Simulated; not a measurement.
Run report: BaTiO3, Wannier-function calculation

The run: Wannier-function calculation of BaTiO3 (Amm2, 5 atoms in the cell). Method and program: DFT, PBE, plane waves, PAW, no spin polarisation.

The structure derives from an entry of the Crystallography Open Database. The geometry comes from this level: r2SCAN. It belongs to a series of runs on one base structure; here: one more shell.

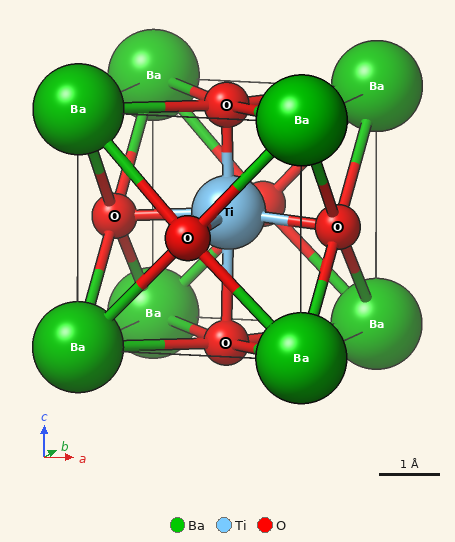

The input geometry (ball-and-stick view of the cell of the calculation, seen slightly off an axis).

**Input file**
```yaml
crystal:
  lattice:
    - [3.963414398, 0.0, 0.0]
    - [0.0, 2.8577462615, 2.8742108424]
    - [0.0, -2.8577462615, 2.8742108424]
  atoms:
    - { symbol: Ba, position: [0.0, 0.0084123005, 0.0084123005] }
    - { symbol: Ti, position: [0.5, 0.5239607265, 0.5239607265] }
    - { symbol: O, position: [0.0, 0.4903884208, 0.4903884208] }
    - { symbol: O, position: [0.5, 0.4939726399, 0.9801459124] }
    - { symbol: O, position: [0.5, 0.9801459124, 0.4939726399] }
kpoints:
  mp_grid: { grid: [6, 6, 6] }
  band_path:
    path:
      - [[0.0, 0.0, 0.0], [6.371351526054e-19, 0.5, 0.5], [6.396215202137e-19, 0.5028559879765, 0.4971440120235]]
      - [[4.328039117704e-19, 0.4971440120235, -0.4971440120235], [0.0, 0.0, 0.0], [0.5, 5.674850195125e-19, 1.107804909637e-19], [0.5, 0.4971440120235, -0.4971440120235]]
      - [[0.5, 0.5028559879765, 0.4971440120235], [0.5, 0.5, 0.5], [6.371351526054e-19, 0.5, 0.5]]
      - [[0.0, 0.0, 0.0], [5.362127159921e-19, 0.5, -2.315986145869e-17], [0.5, 0.5, -2.315986145869e-17], [0.5, 5.674850195125e-19, 1.107804909637e-19], [0.5, 0.5, 0.5]]
    npoints: 10
hamiltonian:
  xc: pbe
scf:
  occupations: { method: fixed }
  n_extra_bands: 14
output:
  forces: false
  stress: false
  eigenvalues: true
  wannier:
    kmesh: [4, 4, 4]
    projections: [{ species: Ti, l: d, shell: 3 }, { species: O, l: p, shell: 2 }]
    minimise: true
    write_hr: true
    conv_tol: 1.0e-08
    max_iter: 1000
    disentanglement: { window: [0.09, 21.39], frozen_window: [4.09, 13.39] }
  write_density: true
  write_potential: true
  elf: true
  volumetric_format: npy
```

**File wannier.win**
```
! dft wannier90 interface
! projections by site (counted from 0) and shell: 1 3D, 2 2P, 3 2P, 4 2P
! states of the run's bands (counted from 1): 1-36
num_bands = 36
num_wann  = 14
num_iter  = 2000
conv_tol = 1e-8
conv_window = 5
dis_win_min = 0.09
dis_win_max = 21.39
dis_froz_min = 4.09
dis_froz_max = 13.39
dis_num_iter = 10000
guiding_centres = true
write_hr = true

begin unit_cell_cart
Ang
              3.963414398                      0.0                      0.0
                      0.0             2.8577462615             2.8742108424
                      0.0            -2.8577462615             2.8742108424
end unit_cell_cart

begin atoms_frac
Ba                       0.0             0.0084123005             0.0084123005
Ti                       0.5             0.5239607265             0.5239607265
O                        0.0             0.4903884208             0.4903884208
O                        0.5             0.4939726399             0.9801459124
O                        0.5             0.9801459124             0.4939726399
end atoms_frac

mp_grid = 4 4 4
```

Launched with:
```bash
dft run input.yaml --threads 4 --pin off --max-ram 5529MiB --backend cpu --events-out ev --progress --plain --runs-dir out
```

**Log**
```
scf.n_extra_bands = 14 over 20 filled bands (N_el = 40.0): the run solves 34 bands
Engine: dft, aarch64-unknown-linux-gnu
Pseudopotentials: kind: paw
Pseudopotential: Ba, paw, valence charge 10, recommended cutoff 420 eV (normal), Ba.paw
Pseudopotential: Ti, paw, valence charge 12, recommended cutoff 420 eV (normal), Ti.paw
Pseudopotential: O, paw, valence charge 6, recommended cutoff 420 eV (normal), O.paw
Functional definition: PBE
  parameter kappa = 0.804
  parameter beta = 0.06672455060314922
  exchange = pbe_x(kappa = kappa, mu = beta*pi^2/3)
  correlation = pbe_c(beta = beta)
Crystal: 5 atoms, lattice volume = 65.109 Å³
Basis set: ecut = 420 eV, 1293 PW (Γ)
Bands: 34, of which v1, the nominal top of the filled ones, is band 20 counted from 1 (19 counted from 0)
Symmetry: 4 space group operations
Space group: Amm2 (ITA 38), of the structure as read, at distance tolerance 4.0e-5 Å
k-points: 52 of 216 (time reversal used)
Non-local potential: Ba, projectors of the file, l = 0: 3, l = 1: 2, l = 2: 2, l = 3: 2
Non-local potential: Ti, projectors of the file, l = 0: 3, l = 1: 2, l = 2: 3, l = 3: 1
Non-local potential: O, projectors of the file, l = 0: 2, l = 1: 2, l = 2: 1
PAW form: soft (Blöchl's): semilocal exchange-correlation on the pseudo side does not see the compensation charge
PAW one-centre angular grid: Ba, 194 points (default); XC on 64 Gauss nodes
PAW one-centre angular grid: Ti, 590 points (default); XC on 64 Gauss nodes
PAW one-centre angular grid: O, 110 points (default); XC on 64 Gauss nodes
Initial density: superposition of atomic densities (neutral atoms: chi_scale 0, normalization atom), corrected by the library's trained network
Initial wavefunctions: pseudopotential atomic-orbital guess
Functional: x = pbe(κ = 0.804, μ = 0.2195149727645171), c = pbe(β = 0.06672455060314922)
SCF iter   1: F=—  HF=-10159.613268 eV  |F-HF|=—  |Δ(HF+E_count)|=         —  Δρ=1.50e-3  dr2=8.43e-4  ethr=1.77e-3  ⟨swp⟩=4.9  Hψ=7028  notcnv=0  defer=583
preconditioner: auto → Resta (q_TF=auto, 2.516 Å⁻¹)  ε∞=3.9  [insulator: Δε(μ)=2.279 eV  Ē_g=15.395 eV  n_scr=18 (ndim 8)  ℏωp=26.0 eV  f_vac=0.000  ε∞_Penn≈3.9]
SCF iter   2: F=—  HF=-10159.613711 eV  |F-HF|=—  |Δ(HF+E_count)|=   4.42e-4  Δρ=8.62e-4  dr2=2.94e-4  ethr=2.11e-6  ⟨swp⟩=2.4  Hψ=3358  notcnv=0  defer=622
SCF iter   3: F=—  HF=-10159.613788 eV  |F-HF|=—  |Δ(HF+E_count)|=   7.74e-5  Δρ=4.63e-4  dr2=5.23e-5  ethr=7.36e-7  ⟨swp⟩=2.0  Hψ=1907  notcnv=0  defer=624
SCF iter   4: F=—  HF=-10159.613875 eV  |F-HF|=—  |Δ(HF+E_count)|=   8.66e-5  Δρ=1.71e-4  dr2=8.60e-6  ethr=1.31e-7  ⟨swp⟩=2.9  Hψ=2432  notcnv=0  defer=558
SCF iter   5: F=—  HF=-10159.613886 eV  |F-HF|=—  |Δ(HF+E_count)|=   1.17e-5  Δρ=4.00e-5  dr2=8.81e-7  ethr=2.15e-8  ⟨swp⟩=2.5  Hψ=2215  notcnv=0  defer=574
SCF iter   6: F=—  HF=-10159.613887 eV  |F-HF|=—  |Δ(HF+E_count)|=   4.15e-7  Δρ=1.95e-5  dr2=2.22e-7  ethr=2.20e-9  ⟨swp⟩=2.1  Hψ=2076  notcnv=0  defer=576
SCF iter   7: F=-10159.613887 eV  HF=-10159.613887 eV  |F-HF|=4.00e-9  |Δ(HF+E_count)|=   3.40e-8  Δρ=6.53e-6  dr2=1.82e-8  ethr=2.50e-10  ⟨swp⟩=11.5  Hψ=11273  notcnv=0
SCF 1 converged in 7 iterations: F = -10159.613887 eV  dr2 = 1.82e-8
  greatest PAW one-centre occupation: 0.999 electrons in one spin orbital (limit 2), on the Ti atom at site 1 (counted from 0), in its partial waves of l = 0
NSCF: frozen V_eff on 114 k-points
NSCF: frozen V_eff on 24 k-points
the Wannier pass solved 24 of the 64 points of its mesh, and has the states at the others by symmetry: states obtained by the crystal's operations at points that were solved too leave a residual of 2.26e-13 eV (read by the count's bands and the next), within 1.11e-5 eV
NSCF: frozen V_eff on 24 k-points
the Wannier pass solved 24 of the 64 points of its mesh, and has the states at the others by symmetry: states obtained by the crystal's operations at points that were solved too leave a residual of 3.27e-13 eV (read by the count's bands and the next), within 1.11e-5 eV
SCF converged after 7 iterations
Free energy (F): -10159.613887 eV
Harris-Foulkes:  -10159.613887 eV  (|F-HF|=4.00e-9)
Internal energy: -10159.613887 eV  (E = F + TS)
E sigma→0 (E₀):  -10159.613887 eV
Fermi energy:    10.091908 eV
--- Per-component energies (eV) ---
  E_band       = -147.646373
  E_kinetic    = 970.830841
  E_local      = -2140.794245  (includes V_loc(G=0)·N_el)
  E_nonlocal   = 203.919693
  E_hartree    = 837.062714
  E_xc         = -491.519957
  E_vxc        = -546.185311  (∫ρ·V_xc dr)
  E_paw        = -6744.923185  (= ΣΔE_a)
  E_vpaw       = -309.554949  (= ΣTr[D̂ρ^β])
  E_aug_tail   = 0.007404  (compensation charges beyond the density's cutoff)
  E_ewald      = -2794.197153
  E_smearing   = -0.000000  (= −TS)
  E_closure    = -0.000000  (closes the sum)
  Σ components = -10159.613887   (vs F -10159.613887, Δ=0.00e0)
--- Band table (eV; the first three rows and the last of 52) ---
  k-point 0: bands = ["-46.1809", "-22.4716", "-22.4674", "-22.4037", "-14.6329", "-6.7080", "-6.0789", "-6.0136", "0.1688", "0.1701", "0.2158", "7.8355", "7.8461", "7.8913", "8.6436", "8.7203", "8.9476", "9.5500", "9.5866", "9.6719", "12.3865", "12.6275", "12.6938", "14.5396", "14.5967", "15.0881", "15.3513", "17.3199", "18.6091", "18.6881", "18.6950", "21.1405", "21.4202", "21.4614"]
  k-point 1: bands = ["-46.1807", "-22.4812", "-22.4687", "-22.4032", "-14.6070", "-6.7257", "-6.0629", "-6.0047", "0.2034", "0.2523", "0.2742", "7.4070", "7.7688", "7.8175", "8.3860", "8.5249", "8.7918", "9.2172", "9.4377", "9.5912", "12.4988", "12.9080", "12.9242", "14.5518", "15.1639", "15.5440", "15.8164", "17.9559", "18.6116", "18.8723", "18.9660", "21.1392", "21.2617", "21.4423"]
  k-point 2: bands = ["-46.1804", "-22.5035", "-22.4680", "-22.4023", "-14.5540", "-6.8349", "-6.0103", "-5.9173", "0.2740", "0.3278", "0.4805", "6.6078", "7.5532", "7.5895", "8.0525", "8.2892", "8.4655", "8.6350", "9.2388", "9.4146", "12.5694", "13.5424", "13.5540", "14.5415", "15.9418", "16.5148", "16.9007", "18.4545", "19.2522", "19.5108", "19.6468", "20.8918", "21.1384", "21.2013"]
  k-point 51: bands = ["-46.1785", "-22.5107", "-22.5063", "-22.4562", "-14.3856", "-5.9012", "-5.8841", "-5.7534", "-0.5651", "-0.4662", "-0.4515", "5.7825", "6.4575", "6.4755", "7.6770", "7.7228", "7.7541", "9.8838", "10.0689", "10.0919", "14.3886", "14.4307", "14.5552", "16.5821", "16.7664", "16.8691", "18.0574", "18.1378", "20.2335", "20.4401", "20.7349", "20.8216", "20.8252", "21.0405"]
Wannier search: line search 1 of at most 1000: gauge-dependent spread (as the search counts it) 0.2902948 Å², largest recent change 1.9e-1 Å² and fall left 5.0e-5 Å² against conv_tol 1.0e-8 Å², 0 stops escaped
WARN: [file] 108 periodic images of 92 elements of H(R) lie 4.88e-4 to 1.95e-3 Å beyond their element's nearest image, near the 9.77e-4 Å window within which an element is shared among its images; whether they share it moves the interpolated H(k) by 1.2e-3 eV (Frobenius norm, root mean square over the Brillouin zone); at the model's own mesh points H(k) does not change
```

**File v_z.tsv**
```
# z_ang	v_es[eV]	v_tot[eV]
# format = dft-planar-average/11
# xc	pbe
# density_cutoff_ev	1680
# datasets	Ba=:simpson_from_first_knot:soft	Ti=:simpson_from_first_knot:soft	O=:simpson_from_first_knot:soft
# lattice	3.963414398	0.000000000	0.000000000
# lattice	0.000000000	2.857746261	2.874210842
# lattice	0.000000000	-2.857746261	2.874210842
# sites	5
# site	56	0.000000000	0.000000000	0.048357451
# site	22	1.981707199	0.000000000	3.011947202
# site	8	0.000000000	0.000000000	2.818959432
# site	8	1.981707199	-1.389359852	4.236927526
# site	8	1.981707199	1.389359852	4.236927526
0.000000	8.092014e-1	-1.179768e1
0.135104	1.360813e0	-1.105321e1
0.270208	2.532005e0	-9.461365e0
0.405312	4.153391e0	-7.205743e0
0.540416	6.030009e0	-4.572906e0
0.675520	7.676373e0	-2.213964e0
0.810624	8.973386e0	-3.445648e-1
0.945729	1.010343e1	1.062294e0
1.080833	1.078106e1	1.801638e0
1.215937	1.080369e1	1.582164e0
1.351041	9.550850e0	-4.568064e-1
1.486145	7.042329e0	-4.025785e0
1.621249	4.383580e0	-7.727143e0
1.756353	2.096128e0	-1.085193e1
1.891457	5.267809e-1	-1.295668e1
2.026561	-1.583573e-2	-1.371117e1
2.161665	5.253707e-1	-1.300188e1
2.296769	1.980156e0	-1.104795e1
2.431873	4.027738e0	-8.184667e0
2.566978	6.465929e0	-4.726664e0
2.702082	8.566497e0	-1.570098e0
2.837186	9.660268e0	3.348778e-1
2.972290	1.016330e1	1.115388e0
3.107394	9.967924e0	7.991993e-1
3.242498	9.055399e0	-5.015007e-1
3.377602	7.389928e0	-2.817490e0
3.512706	5.346612e0	-5.609119e0
3.647810	3.465963e0	-8.191262e0
3.782914	1.944873e0	-1.025947e1
3.918018	1.010888e0	-1.151553e1
```

**File wannier.spreads.toml**
```
omega_i_ang2 = 13.317764181578333
omega_d_ang2 = 0.0007833183098095232
omega_od_ang2 = 0.2661199115322921
omega_total_ang2 = 13.584667411420435
least_projectability = 0.6713544350275903
b_vectors_match_mmn = true
n_iter = 43
converged = true
rejected_fitted_steps = 2
dis_converged = true
dis_n_iter = 68
dis_n_moved = 0
dis_level_miss = 0.003035046088753143

[[wannier]]
r = [-0.0000000008520648815295062, 0.000017616390504523302, 2.809498736045885]
spread = 0.7642253240658308

[[wannier]]
r = [1.9817072005955454, -1.4195641664813594, 4.257919049996164]
spread = 0.7681681340222326

[[wannier]]
r = [1.9817072005604937, 1.419530587123613, 4.257948847834238]
spread = 0.7681829932613837

[[wannier]]
r = [2.016834729842722, 0.007429100893698637, 3.0030890874412353]
spread = 0.7973360903703277

[[wannier]]
r = [1.9465796375643152, 0.007429048910595364, 3.003089270332408]
spread = 0.797337300879077

[[wannier]]
r = [2.0181422249318284, -0.01953909352386448, 3.009041318277182]
spread = 0.805840119752185

[[wannier]]
r = [1.945272156546901, -0.019538587815288708, 3.0090415740231498]
spread = 0.8058419039949278

[[wannier]]
r = [1.9817072319975009, 0.02455432583931628, 3.0058749745200863]
spread = 0.896600668830871

[[wannier]]
r = [-0.000000001188762441960005, 0.003004964272384698, 2.805368228015852]
spread = 1.1807735858482777

[[wannier]]
r = [0.0000000023348769463972607, -0.0030286393178777333, 2.805316749313735]
spread = 1.180774069792844

[[wannier]]
r = [1.981707198005934, 1.3999358514097142, 4.231935172277081]
spread = 1.1935707445092447

[[wannier]]
r = [1.981707201988163, -1.3999278015790033, 4.231944004138752]
spread = 1.1935726963528772

[[wannier]]
r = [1.9817072000830378, 1.3977977998867868, 4.235409392625351]
spread = 1.216220255356049

[[wannier]]
r = [1.9817071976849217, -1.3977884409099657, 4.235429838665396]
spread = 1.2162235243841764

[[curvature_check]]
after_line_search = 15
omega_tilde_before_ang2 = 0.27456965236116665
krylov_steps = 30
lowest_ritz_value_ang2 = -0.008275124745757787
residual_ang2 = 1.4870948147291032e-18
settled = true
first_negative_step = 2
curvature_along_ang2 = -0.008301704907454875
angle_rad = 0.9641905431281822
omega_tilde_after_ang2 = 0.26862033563560883
outcome = "escaped"

[[curvature_check]]
after_line_search = 43
omega_tilde_before_ang2 = 0.26690322984210163
krylov_steps = 23
lowest_ritz_value_ang2 = 0.0018581947098872695
residual_ang2 = 1.4173574160040997e-11
settled = true
outcome = "no-negative-curvature"
```

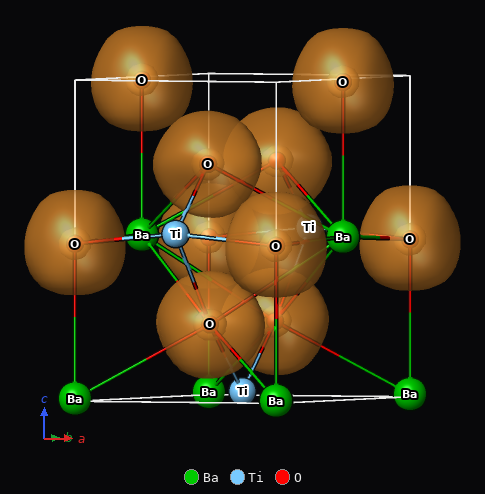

Isosurface of the electron localisation function at 0.6 (orange), seen at an oblique angle. Only the valence region is drawn (cores and ρ < 0.01 e/Å³ removed). Sticks mark near contacts. The outline is the cell set on symmetry axes. Values along the shortest contacts: Ti–O (1.85 Å): the ELF is about 0.25 at the midpoint. In a PAW calculation such maps are meaningful between the atoms, not at the nuclei.

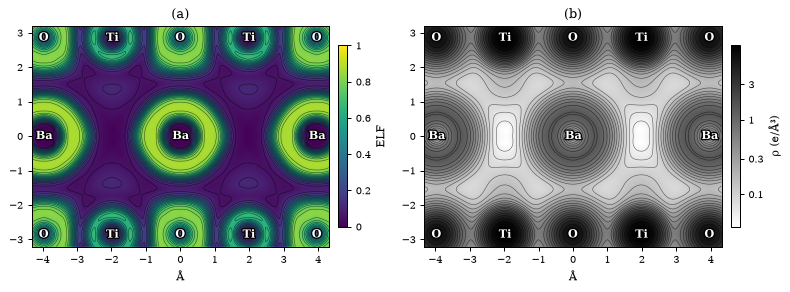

(a) electron localisation function; (b) valence pseudo-density on the (001) plane of the conventional cell. Atoms in the plane: Ba, Ti and O. Ti–O (1.99 Å): the density is about 0.64 e/Å³ at the midpoint; the ELF is about 0.20 at the midpoint. Ba–O (2.86 Å): ρ is about 0.18 e/Å³ halfway; the ELF is about 0.10 at the midpoint, which marks a contact without a shared pair. Away from the nuclei the density in this plane falls to 0.04 e/Å³ at its lowest. The strong features right at Ba and Ti lie inside the PAW spheres (semicore, d or f shells) and say nothing about bonding.

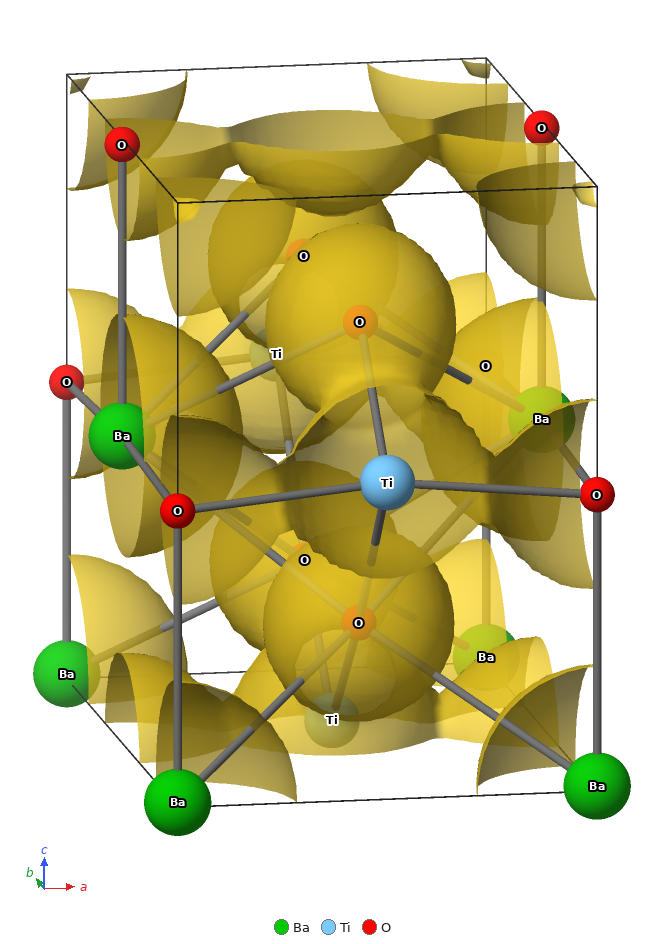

Isosurface of the valence electron density at 0.5 e/Å³ (yellow), seen slightly off an axis. Sticks mark near contacts. The outline is the cell set on symmetry axes. At this value the density is joined into chains; it holds about 80 % of the electrons treated as valence (semicore included). It is pinched off along the Ba–O (2.77 Å) and Ba–O (2.86 Å) contacts. On the grid the lowest density along these lines, outside the cores, is 0.94 e/Å³ (Ti–O, 1.85 Å), 0.19 e/Å³ (Ba–O, 2.77 Å), 0.64 e/Å³ (Ti–O, 1.99 Å) and 0.16 e/Å³ (Ba–O, 2.86 Å).

**Key numbers**

```json
{"quantity": "outcome", "value": "converged"}
{"quantity": "space group (tolerance 0.01 Å)", "value": "Amm2 (38)"}
{"quantity": "electrons treated", "value": "40"}
{"quantity": "free energy", "value": "−10159.6139 eV"}
{"quantity": "total spread of the Wannier functions", "value": "13.585 Å²"}
{"quantity": "Fermi energy", "value": "10.092 eV"}
{"quantity": "gap on the k-point mesh", "value": "2.29 eV"}
{"quantity": "hardware", "value": "4 threads of Arm Neoverse V1, 24 GiB of memory available, shared host"}
{"quantity": "wall time", "value": "12 s (CPU time 44 s)"}
{"quantity": "peak memory", "value": "0.46 GiB"}
```

Settings chosen away from the usual ones: one more shell.
